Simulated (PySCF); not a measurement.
**PF3 (phosphorus trifluoride): M06-L/6-311+G(d,p)**

Aim: the energy change on altering one bond length of PF3 (phosphorus trifluoride) at M06-L/6-311+G**, from 2 runs. 

Program for the calculation: PySCF 2.14.0.

3 further runs of the same task are left out: 3 set aside as unsound or not needed. Runs told in other sessions of the task aren't counted.

**Measured values to compare with.**

From NIST CCCBDB, for the gas: dipole moment 1.03 D.

How close the calculation comes is told below.

## Step 1: The molecule

PF3 has 4 atoms, charge 0, and is taken as a singlet. As SMILES, `FP(F)F`. The shape is that of a PBE0-D4/def2-TZVP optimisation.

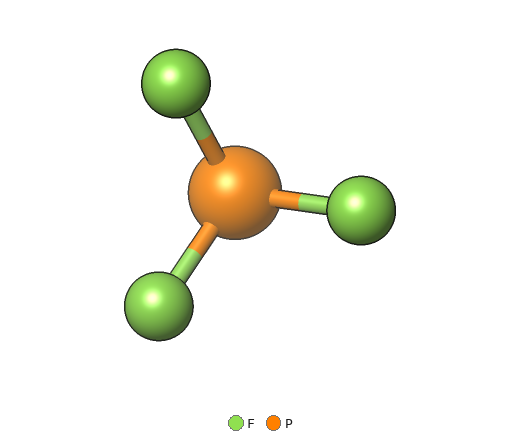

Viewed from a chosen angle; fluorine green, phosphorus orange.

## Step 2: A single-point energy at M06-L/6-311+G(d,p)

run.py

```python
from pyscf import gto, dft

molecule = gto.M(
    atom=[
    ('F', (0.834400, -0.663200, 0.874500)),
    ('P', (-0.297500, 0.314600, 0.392300)),
    ('F', (-1.061900, -0.696500, -0.536900)),
    ('F', (0.525000, 1.045200, -0.730000)),
],
    max_memory=1860,
    charge=0,
    basis='6-311+g**',
    verbose=4,
)

mf = dft.RKS(molecule, xc='m06-l')
mf.conv_tol = 1e-10
mf.grids.level = 5
mf.kernel()
if not mf.converged:
    mf = mf.newton().run(mf.mo_coeff, mf.mo_occ)

etot = mf.e_tot
print('E(%s) = %.9f' % ('M06-L', etot))
```

Launch:

```sh
$ OMP_NUM_THREADS=1 python run.py
```

The program printed:

```text
PySCF version 2.14.0

[INPUT] num. atoms = 4
[INPUT] num. electrons = 42
[INPUT] charge = 0
[INPUT] spin (= nelec alpha-beta = 2S) = 0
[INPUT] symmetry False subgroup None
[INPUT] Mole.unit = angstrom
[INPUT] Symbol           X                Y                Z      unit          X                Y                Z       unit  Magmom
[INPUT]  1 F      0.834400000000  -0.663200000000   0.874500000000 AA    1.576787478337  -1.253266365812   1.652565495932 Bohr   0.0
[INPUT]  2 P     -0.297500000000   0.314600000000   0.392300000000 AA   -0.562193522058   0.594507838788   0.741339558667 Bohr   0.0
[INPUT]  3 F     -1.061900000000  -0.696500000000  -0.536900000000 AA   -2.006700171676  -1.316194245760  -1.014593956279 Bohr   0.0
[INPUT]  4 F      0.525000000000   1.045200000000  -0.730000000000 AA    0.992106215397   1.975141745395  -1.379500070932 Bohr   0.0

nuclear repulsion = 190.762092590798
number of shells = 44
number of NR pGTOs = 154
number of NR cGTOs = 96
basis = 6-311+g**
ecp = {}

******** <class 'pyscf.dft.rks.RKS'> ********
method = RKS
initial guess = minao
damping factor = 0
level_shift factor = 0
DIIS = <class 'pyscf.scf.diis.CDIIS'>
diis_start_cycle = 1
diis_space = 8
diis_damp = 0
SCF conv_tol = 1e-10
SCF conv_tol_grad = None
SCF max_cycles = 50
direct_scf = True
direct_scf_tol = 1e-13
XC library pyscf.dft.libxc version 7.0.0
    S. Lehtola, C. Steigemann, M. J.T. Oliveira, and M. A.L. Marques.,  SoftwareX 7, 1–5 (2018)
XC functionals = m06-l
    Y. Zhao and D. G. Truhlar.,  Theor. Chem. Acc. 120, 215 (2008)
radial grids:
    Treutler-Ahlrichs [JCP 102, 346 (1995); DOI:10.1063/1.469408] (M4) radial grids

becke partition: Becke, JCP 88, 2547 (1988); DOI:10.1063/1.454033
pruning grids: <function nwchem_prune>
grids dens level: 5
symmetrized grids: False
atomic radii adjust function: <function treutler_atomic_radii_adjust>
small_rho_cutoff = 0
Set gradient conv threshold to 1e-05
Initial guess from minao.
tot grids = 175224
init E= -641.503302251115
  HOMO = -0.312621506614931  LUMO = -0.0340658524008462  gap/eV = 7.57989
cycle= 1 E= -640.899391329858  delta_E= 0.604  |g|= 0.881  |ddm|= 2.56
  HOMO = -0.284957885567238  LUMO = -0.0530196559684464  gap/eV = 6.31136
cycle= 2 E= -640.611889400826  delta_E= 0.288  |g|= 1.61  |ddm|= 1.29
  HOMO = -0.304074642809354  LUMO = -0.039532838955664  gap/eV = 7.19855
cycle= 3 E= -641.014449680684  delta_E= -0.403  |g|= 0.0633  |ddm|= 0.918
  HOMO = -0.303171701009603  LUMO = -0.0382983579679283  gap/eV = 7.20757
cycle= 4 E= -641.015166440544  delta_E= -0.000717  |g|= 0.0159  |ddm|= 0.0839
  HOMO = -0.304425054315843  LUMO = -0.0393888263615915  gap/eV = 7.21200
cycle= 5 E= -641.015200837445  delta_E= -3.44e-05  |g|= 0.00263  |ddm|= 0.0162
  HOMO = -0.303747634660965  LUMO = -0.0388478016495037  gap/eV = 7.20829
cycle= 6 E= -641.015202619511  delta_E= -1.78e-06  |g|= 0.00037  |ddm|= 0.00583
  HOMO = -0.303829149390083  LUMO = -0.0389059514960233  gap/eV = 7.20893
cycle= 7 E= -641.015202637419  delta_E= -1.79e-08  |g|= 0.00025  |ddm|= 0.000584
  HOMO = -0.303833842535795  LUMO = -0.0389093832010039  gap/eV = 7.20896
cycle= 8 E= -641.015202646785  delta_E= -9.37e-09  |g|= 6.08e-05  |ddm|= 0.000182
  HOMO = -0.3038336357845  LUMO = -0.0389094480254714  gap/eV = 7.20895
cycle= 9 E= -641.015202647342  delta_E= -5.56e-10  |g|= 4.82e-06  |ddm|= 3.86e-05
  HOMO = -0.303833282688728  LUMO = -0.0389091966727784  gap/eV = 7.20895
cycle= 10 E= -641.015202647344  delta_E= -2.96e-12  |g|= 3.49e-07  |ddm|= 6.2e-06
  HOMO = -0.303833339144234  LUMO = -0.038909233145706  gap/eV = 7.20895
Extra cycle  E= -641.015202647344  delta_E=    0  |g|= 4.63e-07  |ddm|= 6.91e-07
converged SCF energy = -641.015202647344
E(M06-L) = -641.015202647
```

Wall time 24 s (1 thread of Arm Neoverse V2, shared host); peak memory 0.53 GiB.

## Step 3: The distorted shape, same level

job.py

```python
from pyscf import gto, dft

mol = gto.M(
    atom='''
F        0.423128      -1.028519       1.435680
P       -0.708772      -0.050719       0.953480
F       -1.473172      -1.061819       0.024280
F        0.525000       1.045200      -0.730000
''',
    max_memory=1860,
    verbose=3,
    basis='6-311+g**',
    spin=0,
)

calc0 = dft.RKS(mol)
calc0.xc = 'm06-l'
calc0.conv_tol = 1e-10
calc0.grids.level = 5
calc0.kernel()
if not calc0.converged:
    calc0 = calc0.newton().run(calc0.mo_coeff, calc0.mo_occ)

energy = calc0.e_tot
print('E = %.10f Eh' % energy)
```

Launch:

```sh
$ OMP_NUM_THREADS=1 python job.py
```

The program printed:

```text
converged SCF energy = -640.927258711493
E = -640.9272587115 Eh
```

Wall time 32 s (1 thread of Arm Neoverse V2, shared host); peak memory 0.53 GiB.

## Step 4: Results

At M06-L/6-311+G**:

```
                                                         quantity          value
                                        first shape: total energy  -641.01520 Eh
                                       first shape: dipole moment         1.32 D
                                         first shape: HOMO energy       -8.27 eV
                                         first shape: LUMO energy       -1.06 eV
                                       first shape: HOMO–LUMO gap        7.21 eV
                                    distorted shape: total energy  -640.92726 Eh
                                   distorted shape: dipole moment         4.79 D
                                     distorted shape: HOMO energy       -7.78 eV
                                     distorted shape: LUMO energy       -4.74 eV
                                   distorted shape: HOMO–LUMO gap        3.05 eV
energy change with the P2–F4 bond stretched from 1.572 to 2.357 Å       2.393 eV
```

With the P2–F4 bond stretched from 1.572 to 2.357 Å the energy rises by 2.39 eV (231 kJ/mol). The first shape isn't relaxed at this level, so the change isn't measured from a minimum. A restricted reference can't describe the breaking bond well at this length. Experiment gives 1.03 D for the dipole moment (NIST CCCBDB), so the computed value is 0.29 D (28 %) too high.
